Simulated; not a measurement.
**TiCl2O: a spread of methods, bases and states**

How do the results and run time of TiCl2O respond when the settings are drawn wide?

Computed with an electronic-structure code, Gaussian basis. Level: the settings change from run to run.

## (1) The relaxed structure

An earlier PBE0-D4/def2-TZVP relaxation fixed the geometry.

4 atoms, charge 0, spin multiplicity 1.

Atoms are counted from 1 here; the program's logs count them from 0.

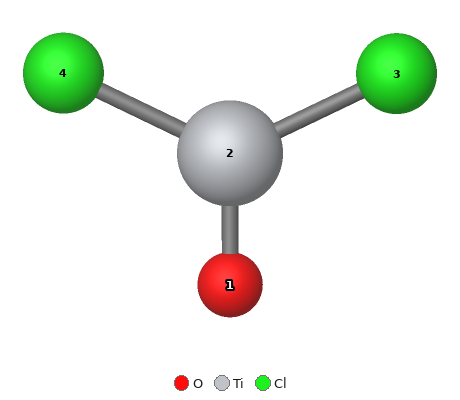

The structure; oxygen red, titanium light grey, chlorine green; atoms are numbered from 1 in the order of the file.

## (2) r2SCANh/def2-mTZVPP

This run has D3(BJ) with three-body dispersion.

in.yaml reads:

```yaml
crystal:
  periodic: [false, false, false]
  atoms:
    - {symbol: O, position_ang: [0.350595, 1.058056, 1.239880]}
    - {symbol: Ti, position_ang: [0.018582, 0.054934, 0.063702]}
    - {symbol: Cl, position_ang: [1.131105, -1.864213, 0.092126]}
    - {symbol: Cl, position_ang: [-1.500282, 0.751223, -1.395707]}
basis:
  gaussian: {orbitals: def2-mTZVPP}
hamiltonian: {xc: {name: r2SCANh}, dispersion: d3bjatm}
output: {forces: true}
```

Started as:

```bash
$ dft run in.yaml --threads 4 --pin off --events-out ev --progress --plain --max-ram 10444MiB
```

What it wrote:

```text
Functional definition: r2SCANh
  name "r2SCANh"
  cite "Bursch, Neugebauer, Ehlert & Grimme, J. Chem. Phys. 156, 134105 (2022) doi:10.1063/5.0086040"
  cite "Furness, Kaplan, Ning, Perdew & Sun, J. Phys. Chem. Lett. 11, 8208 (2020) doi:10.1021/acs.jpclett.0c02405"
  cite "Furness, Kaplan, Ning, Perdew & Sun, J. Phys. Chem. Lett. 11, 9248 (2020) doi:10.1021/acs.jpclett.0c03077"
  parent r2scan
  parameter a = 0.1
  parameter k0 = 0.174
  parameter k1 = 0.065
  parameter a1 = 4.9479
  exchange = (1 - a)*r2scan_x(k0 = k0, k1 = k1, a1 = a1) + a*exact_x
  correlation = r2scan_c
1036 factors; integrals over basis functions are off by at most 3.7e-4 eV
mean field evaluation 1: about -50199.3460 eV, gradient 7.7e1 eV
mean field evaluation 2: about -49875.8260 eV, gradient 4.0e2 eV
mean field evaluation 4: about -50208.8521 eV, gradient 2.1e1 eV
mean field evaluation 8: about -50209.8241 eV, gradient 5.4e-1 eV
mean field evaluation 16: about -50209.8374 eV, gradient 2.3e-4 eV
mean field -50209.83736130 eV, -1845.1774895775 hartree, gradient 4.9e-5 eV, S^2 0.000000; 0 other end points of the search recorded, 0 dependent functions left out
the calculation of the forces begins
reference -50209.83737144 eV, -1845.1774899502 hartree; 32, 32 occupied and 79, 79 virtual orbitals, 1036 factors
Total energy: -50209.87123642 eV, -1845.1787344652 hartree
Atom 0 at     0.350595     1.058056     1.239880 Å, force     0.182181     0.550509     0.645525 eV/Å
Atom 1 at     0.018582     0.054934     0.063702 Å, force    -0.156832    -0.474345    -0.556470 eV/Å
Atom 2 at     1.131105    -1.864213     0.092126 Å, force     0.101714    -0.151778     0.020150 eV/Å
Atom 3 at    -1.500282     0.751223    -1.395707 Å, force    -0.127064     0.075613    -0.109205 eV/Å
Dipole moment:    -0.025092    -0.077813    -0.092409 e Å
```

It took 1.3 s on 4 threads of AMD EPYC 9R45, shared host.

Largest force 0.868 eV/Å, dipole 0.59 D.

## (3) r2SCAN0/def2-SVP

This run has coordinates scaled by 1.25, D4 dispersion, high accuracy, the search for lower states set to full.

in.yaml reads:

```yaml
crystal:
  periodic: [false, false, false]
  atoms:
    - {symbol: O, position_ang: [0.438243, 1.322570, 1.549850]}
    - {symbol: Ti, position_ang: [0.023227, 0.068668, 0.079627]}
    - {symbol: Cl, position_ang: [1.413881, -2.330266, 0.115157]}
    - {symbol: Cl, position_ang: [-1.875352, 0.939029, -1.744634]}
basis:
  gaussian: {orbitals: def2-SVP}
hamiltonian: {xc: {name: r2SCAN0}, dispersion: d4}
accuracy: high
scf: {lower_state_search: full}
output: {forces: true}
```

The command is unchanged.

What it wrote, shortened:

```text
Functional definition: r2SCAN0
  name "r2SCAN0"
  cite "Bursch, Neugebauer, Ehlert & Grimme, J. Chem. Phys. 156, 134105 (2022) doi:10.1063/5.0086040"
  cite "Furness, Kaplan, Ning, Perdew & Sun, J. Phys. Chem. Lett. 11, 8208 (2020) doi:10.1021/acs.jpclett.0c02405"
  cite "Furness, Kaplan, Ning, Perdew & Sun, J. Phys. Chem. Lett. 11, 9248 (2020) doi:10.1021/acs.jpclett.0c03077"
  parent r2scan
[...]
1617 factors; integrals over basis functions are off by at most 6.2e-9 eV
[...]
mean field -50189.49932935 eV, -1844.4300806890 hartree, gradient 4.4e-8 eV, S^2 0.000000; 3 other end points of the search recorded, 0 dependent functions left out
[...]
reference -50189.49933111 eV, -1844.4300807538 hartree; 32, 32 occupied and 49, 49 virtual orbitals, 1617 factors
Total energy: -50189.52697545 eV, -1844.4310966645 hartree
Atom 0 at     0.438243     1.322570     1.549850 Å, force    -2.024206    -6.116172    -7.171504 eV/Å
Atom 1 at     0.023227     0.068668     0.079627 Å, force     1.399829     4.237695     4.973634 eV/Å
Atom 2 at     1.413881    -2.330266     0.115157 Å, force    -1.756074     2.994964    -0.070497 eV/Å
Atom 3 at    -1.875352     0.939029    -1.744634 Å, force     2.380451    -1.116487     2.268367 eV/Å
Dipole moment:    -0.011339    -0.037057    -0.045089 e Å
```

Run time: 4.6 s. Hardware: 4 threads of AMD EPYC 9R45, shared host; peak memory 0.46 GiB.

Largest force 9.640 eV/Å, dipole 0.29 D.

## (4) PBEsol/def2-TZVPP

This run has D3(BJ) dispersion.

in.yaml reads:

```yaml
crystal:
  periodic: [false, false, false]
  atoms:
    - {symbol: O, position_ang: [0.350595, 1.058056, 1.239880]}
    - {symbol: Ti, position_ang: [0.018582, 0.054934, 0.063702]}
    - {symbol: Cl, position_ang: [1.131105, -1.864213, 0.092126]}
    - {symbol: Cl, position_ang: [-1.500282, 0.751223, -1.395707]}
basis:
  gaussian: {orbitals: def2-TZVPP}
hamiltonian: {xc: {name: PBEsol}, dispersion: d3bj}
output: {forces: true}
```

Launched as before.

What it wrote, shortened:

```text
Functional definition: PBEsol
  name "PBEsol"
  cite "Perdew et al., Phys. Rev. Lett. 100, 136406 (2008) doi:10.1103/PhysRevLett.100.136406"
  cite "Perdew, Burke & Ernzerhof, Phys. Rev. Lett. 77, 3865 (1996) doi:10.1103/PhysRevLett.77.3865"
  parent pbesol
[...]
1171 factors; their error is unknown
[...]
mean field -50126.84443264 eV, -1842.1275557039 hartree, gradient 2.2e-5 eV, S^2 0.000000; 0 other end points of the search recorded, 0 dependent functions left out
[...]
reference -50126.84447728 eV, -1842.1275573445 hartree; 32, 32 occupied and 147, 147 virtual orbitals, 1171 factors
Total energy: -50126.89768141 eV, -1842.1295125602 hartree
Atom 0 at     0.350595     1.058056     1.239880 Å, force     0.188506     0.569733     0.668131 eV/Å
Atom 1 at     0.018582     0.054934     0.063702 Å, force    -0.196537    -0.594210    -0.696956 eV/Å
Atom 2 at     1.131105    -1.864213     0.092126 Å, force     0.019779    -0.003430     0.023326 eV/Å
Atom 3 at    -1.500282     0.751223    -1.395707 Å, force    -0.011748     0.027907     0.005499 eV/Å
Dipole moment:    -0.029065    -0.089662    -0.106211 e Å
```

Run time: 0.95 s. Hardware: 4 threads of AMD EPYC 9R45, shared host.

Largest force 0.937 eV/Å, dipole 0.68 D.

## (5) B97M-V/cc-pVDZ

Set apart from the defaults: charge +1, multiplicity 2, finite nuclei, relativity set to none.

Changes to in.yaml since step 4:

```diff
@@ -8,4 +8,6 @@
 basis:
-  gaussian: {orbitals: def2-TZVPP}
-hamiltonian: {xc: {name: PBEsol}, dispersion: d3bj}
+  gaussian: {orbitals: cc-pVDZ, nuclear_model: gaussian}
+total_charge: 1
+magnetization: {spin_polarized: true, initial_magnetization: 1}
+hamiltonian: {xc: {name: B97M-V}, pseudopotentials: {relativity: none}}
 output: {forces: true}
```

Launched as before.

What it wrote, shortened:

```text
Functional definition: B97M-V
  name "B97M-V"
  cite "Mardirossian & Head-Gordon, J. Chem. Phys. 142, 074111 (2015) doi:10.1063/1.4907719"
  cite "Becke, J. Chem. Phys. 107, 8554 (1997) doi:10.1063/1.475007"
  cite "Vydrov & Van Voorhis, J. Chem. Phys. 133, 244103 (2010) doi:10.1063/1.3521275"
  # Of w^i u^j: cxij and so on, Table III.
[...]
  gx(w, u) = cx00 + cx01*u + cx02*u^2 + (cx10 + cx11*u)*w
  gss(w, u) = css00 + css02*u^2 + css10*w + (css32*w^3 + css42*w^4)*u^2
  gos(w, u) = cos00 + cos01*u + cos03*u^3 + cos10*w + cos32*w^3*u^2
[...]
      + integral(e_c_pw_mod_opposite_spin*gos(b97_w_opposite, b97_u_opposite)) + vv10(b, c)
1128 factors; their error is unknown
[...]
mean field -50189.33969093 eV, -1844.4242140853 hartree, gradient 3.0e-5 eV, S^2 0.762594; 7 other end points of the search recorded, 0 dependent functions left out
[...]
reference -50189.33981471 eV, -1844.4242186342 hartree; 32, 31 occupied and 61, 62 virtual orbitals, 1128 factors
Total energy: -50189.33981471 eV, -1844.4242186342 hartree
Atom 0 at     0.350595     1.058056     1.239880 Å, force     0.279062     0.844311     0.990651 eV/Å
Atom 1 at     0.018582     0.054934     0.063702 Å, force    -0.282846    -0.857606    -1.007329 eV/Å
Atom 2 at     1.131105    -1.864213     0.092126 Å, force     0.229236    -0.219318     0.136884 eV/Å
Atom 3 at    -1.500282     0.751223    -1.395707 Å, force    -0.225452     0.232614    -0.120205 eV/Å
Dipole moment:    -0.038696    -0.118591    -0.140032 e Å
```

Run time: 13 s. Hardware: 4 threads of AMD EPYC 9R45, shared host; peak memory 0.47 GiB.

Largest force 1.353 eV/Å, ⟨S²⟩ 0.763.

## (6) wB97/pcseg-2

Options: multiplicity 3.

in.yaml reads:

```yaml
crystal:
  periodic: [false, false, false]
  atoms:
    - {symbol: O, position_ang: [0.350595, 1.058056, 1.239880]}
    - {symbol: Ti, position_ang: [0.018582, 0.054934, 0.063702]}
    - {symbol: Cl, position_ang: [1.131105, -1.864213, 0.092126]}
    - {symbol: Cl, position_ang: [-1.500282, 0.751223, -1.395707]}
basis:
  gaussian: {orbitals: pcseg-2}
magnetization: {spin_polarized: true, initial_magnetization: 2}
hamiltonian: {xc: {name: wB97}}
output: {forces: true}
```

Launched as before.

What it wrote, shortened:

```text
Functional definition: wB97
  name "wB97"
  cite "Chai & Head-Gordon, J. Chem. Phys. 128, 084106 (2008) doi:10.1063/1.2834918"
  cite "Becke, J. Chem. Phys. 107, 8554 (1997) doi:10.1063/1.475007"
[...]
  # The coefficients of nought are those of the uniform gas.
[...]
      + integral(e_c_pw_opposite_spin*poly(b97_u_opposite, 1, cos1, cos2, cos3, cos4))
1131 factors; their error is unknown
222 factors; integrals over basis functions are off by at most 4.2e-4 eV
[...]
mean field -50211.08146478 eV, -1845.2232095373 hartree, gradient 1.7e-8 eV, S^2 2.010543; 3 other end points of the search recorded, 0 dependent functions left out
[...]
reference -50211.08145679 eV, -1845.2232092435 hartree; 33, 31 occupied and 121, 123 virtual orbitals, 1131 factors
Total energy: -50211.08145679 eV, -1845.2232092435 hartree
Atom 0 at     0.350595     1.058056     1.239880 Å, force     2.064170     6.236401     7.312172 eV/Å
Atom 1 at     0.018582     0.054934     0.063702 Å, force    -2.089327    -6.311815    -7.400248 eV/Å
Atom 2 at     1.131105    -1.864213     0.092126 Å, force     0.092623    -0.041853     0.089297 eV/Å
Atom 3 at    -1.500282     0.751223    -1.395707 Å, force    -0.067466     0.117266    -0.001221 eV/Å
Dipole moment:     0.056255     0.168298     0.196357 e Å
```

It took 17 s on 4 threads of AMD EPYC 9R45, shared host; peak memory 0.59 GiB.

Largest force 9.948 eV/Å, dipole 1.27 D, ⟨S²⟩ 2.011.

## (7) revPBE0/STO-3G

Set apart from the defaults: unrestricted orbitals, coordinates scaled by 1.12, density fitting with def2-universal-jkfit, the search for lower states set to light.

in.yaml reads:

```yaml
crystal:
  periodic: [false, false, false]
  atoms:
    - {symbol: O, position_ang: [0.392666, 1.185022, 1.388665]}
    - {symbol: Ti, position_ang: [0.020812, 0.061526, 0.071346]}
    - {symbol: Cl, position_ang: [1.266838, -2.087919, 0.103181]}
    - {symbol: Cl, position_ang: [-1.680315, 0.841370, -1.563192]}
basis:
  gaussian: {orbitals: STO-3G, fitting: {mean_field: def2-universal-jkfit}}
magnetization: {spin_polarized: true, initial_magnetization: 0}
hamiltonian: {xc: {name: revPBE0}}
scf: {lower_state_search: light}
output: {forces: true}
```

Launched as before.

What it wrote, shortened:

```text
Functional definition: revPBE0
  name "revPBE0"
  cite "Zhang & Yang, Phys. Rev. Lett. 80, 890 (1998) doi:10.1103/PhysRevLett.80.890"
  cite "Adamo & Barone, J. Chem. Phys. 110, 6158 (1999) doi:10.1063/1.478522"
  cite "Perdew, Burke & Ernzerhof, Phys. Rev. Lett. 77, 3865 (1996) doi:10.1103/PhysRevLett.77.3865"
[...]
597 factors; integrals over basis functions are off by at most 1.1e-2 eV
[...]
mean field -49667.69992859 eV, -1825.2543063994 hartree, gradient 1.9e-5 eV, S^2 0.000000; 0 other end points of the search recorded, 0 dependent functions left out
[...]
reference -49667.69994696 eV, -1825.2543070745 hartree; 32, 32 occupied and 9, 9 virtual orbitals, 597 factors
Total energy: -49667.69994696 eV, -1825.2543070745 hartree
Atom 0 at     0.392666     1.185022     1.388665 Å, force    -1.659463    -5.014552    -5.880071 eV/Å
Atom 1 at     0.020812     0.061526     0.071346 Å, force     0.950264     2.881465     3.384641 eV/Å
Atom 2 at     1.266838    -2.087919     0.103181 Å, force    -2.061804     3.468301    -0.118562 eV/Å
Atom 3 at    -1.680315     0.841370    -1.563192 Å, force     2.771003    -1.335213     2.613992 eV/Å
Dipole moment:     0.014964     0.042610     0.048437 e Å
```

Wall time 0.4 s (4 threads of AMD EPYC 9R45, shared host).

Largest force 7.904 eV/Å, dipole 0.32 D, ⟨S²⟩ 0.000.

## (8) BHLYP/6-31G*

Set apart from the defaults: charge +1, multiplicity 2, D3(BJ) with three-body dispersion.

in.yaml reads:

```yaml
crystal:
  periodic: [false, false, false]
  atoms:
    - {symbol: O, position_ang: [0.350595, 1.058056, 1.239880]}
    - {symbol: Ti, position_ang: [0.018582, 0.054934, 0.063702]}
    - {symbol: Cl, position_ang: [1.131105, -1.864213, 0.092126]}
    - {symbol: Cl, position_ang: [-1.500282, 0.751223, -1.395707]}
basis:
  gaussian: {orbitals: "6-31G*"}
total_charge: 1
magnetization: {spin_polarized: true, initial_magnetization: 1}
hamiltonian: {xc: {name: BHLYP}, dispersion: d3bjatm}
```

Launched as before.

What it wrote, shortened:

```text
Functional definition: BHLYP
  name "BHLYP"
  cite "Becke, J. Chem. Phys. 98, 1372 (1993) doi:10.1063/1.464304"
  cite "Becke, Phys. Rev. A 38, 3098 (1988) doi:10.1103/PhysRevA.38.3098"
  cite "Lee, Yang & Parr, Phys. Rev. B 37, 785 (1988) doi:10.1103/PhysRevB.37.785"
[...]
823 factors; integrals over basis functions are off by at most 9.8e-4 eV
[...]
mean field -50195.39078082 eV, -1844.6465875372 hartree, gradient 7.8e-6 eV, S^2 0.820497; 4 other end points of the search recorded, 0 dependent functions left out
reference -50195.39099333 eV, -1844.6465953469 hartree; 32, 31 occupied and 57, 58 virtual orbitals, 823 factors
Total energy: -50195.59749847 eV, -1844.6541842706 hartree
```

Wall time 3.2 s (4 threads of AMD EPYC 9R45, shared host).

⟨S²⟩ 0.820.

## (9) B3LYP/def2-TZVPP

Set apart from the defaults: charge -1, multiplicity 2, restricted open-shell orbitals, D3(BJ) dispersion.

Changes to in.yaml since step 8:

```diff
@@ -8,5 +8,5 @@
 basis:
-  gaussian: {orbitals: "6-31G*"}
-total_charge: 1
-magnetization: {spin_polarized: true, initial_magnetization: 1}
-hamiltonian: {xc: {name: BHLYP}, dispersion: d3bjatm}
+  gaussian: {orbitals: def2-TZVPP}
+total_charge: -1
+magnetization: {spin_polarized: false, initial_magnetization: 1}
+hamiltonian: {xc: {name: B3LYP}, dispersion: d3bj}
```

The command is unchanged.

What it wrote, shortened:

```text
Functional definition: B3LYP
  name "B3LYP"
  cite "Stephens, Devlin, Chabalowski & Frisch, J. Phys. Chem. 98, 11623 (1994) doi:10.1021/j100096a001"
  cite "Becke, Phys. Rev. A 38, 3098 (1988) doi:10.1103/PhysRevA.38.3098"
  cite "Lee, Yang & Parr, Phys. Rev. B 37, 785 (1988) doi:10.1103/PhysRevB.37.785"
  cite "Vosko, Wilk & Nusair, Can. J. Phys. 58, 1200 (1980) doi:10.1139/p80-159"
[...]
1275 factors; their error is unknown
[...]
mean field -50217.62156552 eV, -1845.4635538066 hartree, gradient 1.3e-5 eV, S^2 0.750000; 1 other end points of the search recorded, 0 dependent functions left out
reference -50217.62181763 eV, -1845.4635630714 hartree; 33, 32 occupied and 146, 147 virtual orbitals, 1275 factors
Total energy: -50217.84168793 eV, -1845.4716431557 hartree
```

It took 2.6 s on 4 threads of AMD EPYC 9R45, shared host; peak memory 0.76 GiB.

## (10) LC-wPBE/def2-mTZVPP

Set apart from the defaults: high accuracy.

Changes to in.yaml since step 9:

```diff
@@ -8,5 +8,5 @@
 basis:
-  gaussian: {orbitals: def2-TZVPP}
-total_charge: -1
-magnetization: {spin_polarized: false, initial_magnetization: 1}
-hamiltonian: {xc: {name: B3LYP}, dispersion: d3bj}
+  gaussian: {orbitals: def2-mTZVPP}
+hamiltonian: {xc: {name: LC-wPBE}}
+accuracy: high
+output: {forces: true}
```

Launched as before.

What it wrote, shortened:

```text
Functional definition: LC-wPBE
  name "LC-wPBE"
  cite "Vydrov & Scuseria, J. Chem. Phys. 125, 234109 (2006) doi:10.1063/1.2409292"
  cite "Heyd & Scuseria, J. Chem. Phys. 120, 7274 (2004) doi:10.1063/1.1668634"
  cite "Ernzerhof & Perdew, J. Chem. Phys. 109, 3313 (1998) doi:10.1063/1.476928"
  cite "Perdew, Burke & Ernzerhof, Phys. Rev. Lett. 77, 3865 (1996) doi:10.1103/PhysRevLett.77.3865"
  parent pbe
[...]
1979 factors; integrals over basis functions are off by at most 3.9e-9 eV
556 factors; integrals over basis functions are off by at most 2.4e-9 eV
[...]
mean field -50200.15501234 eV, -1844.8216698163 hartree, gradient 4.1e-8 eV, S^2 0.000000; 0 other end points of the search recorded, 0 dependent functions left out
[...]
reference -50200.15501234 eV, -1844.8216698163 hartree; 32, 32 occupied and 79, 79 virtual orbitals, 1979 factors
Total energy: -50200.15501234 eV, -1844.8216698163 hartree
Atom 0 at     0.350595     1.058056     1.239880 Å, force    -0.095945    -0.290025    -0.340142 eV/Å
Atom 1 at     0.018582     0.054934     0.063702 Å, force     0.093685     0.283454     0.332588 eV/Å
Atom 2 at     1.131105    -1.864213     0.092126 Å, force     0.032821    -0.028214     0.021696 eV/Å
Atom 3 at    -1.500282     0.751223    -1.395707 Å, force    -0.030561     0.034785    -0.014142 eV/Å
Dipole moment:    -0.014135    -0.044805    -0.053764 e Å
```

Run time: 2.3 s. Hardware: 4 threads of AMD EPYC 9R45, shared host.

Largest force 0.457 eV/Å, dipole 0.34 D.

## (11) The runs in one table

```csv
level,charge,multiplicity,geometry,functions,energy (eV),time
r2SCANh/def2-mTZVPP,0,1,relaxed,111,-50209.871,1.3 s
r2SCAN0/def2-SVP,0,1,scaled,81,-50189.527,4.6 s
PBEsol/def2-TZVPP,0,1,relaxed,179,-50126.898,0.95 s
B97M-V/cc-pVDZ,1,2,relaxed,93,-50189.340,13 s
wB97/pcseg-2,0,3,relaxed,154,-50211.081,17 s
revPBE0/STO-3G,0,1,scaled,41,-49667.700,0.4 s
BHLYP/6-31G*,1,2,relaxed,89,-50195.597,3.2 s
B3LYP/def2-TZVPP,-1,2,relaxed,179,-50217.842,2.6 s
LC-wPBE/def2-mTZVPP,0,1,relaxed,111,-50200.155,2.3 s
```

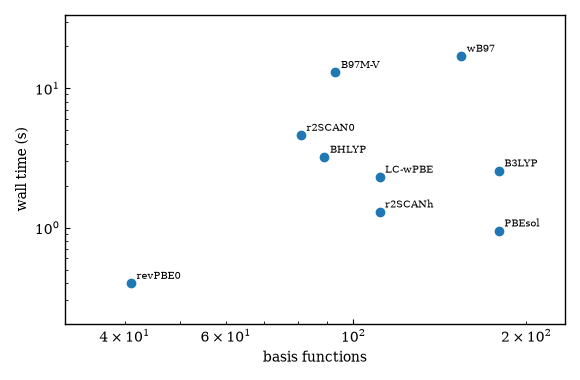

Wall time against the number of basis functions (shared host).

## (12) What came out

| quantity | value |
| --- | --- |
| runs | 9 |
| quickest | revPBE0/STO-3G, 0.4 s |
| slowest | wB97/pcseg-2, 17 s |
| spread of total energies, same state and geometry | 83.0 eV |
| dipole, same state and geometry | 0.34 to 0.68 D |

Run time spans a factor of 43, from revPBE0/STO-3G to wB97/pcseg-2. Total energies of the same state differ by 83 eV between levels (basis, cores and relativity included), so only differences within one level mean anything. At the PBE0-D4/def2-TZVP geometry and in the same state, other levels leave forces up to 0.94 eV/Å (PBEsol/def2-TZVPP), against 9.6 eV/Å where the atoms were moved. The dipole changes by 99 % between the lowest and highest value.
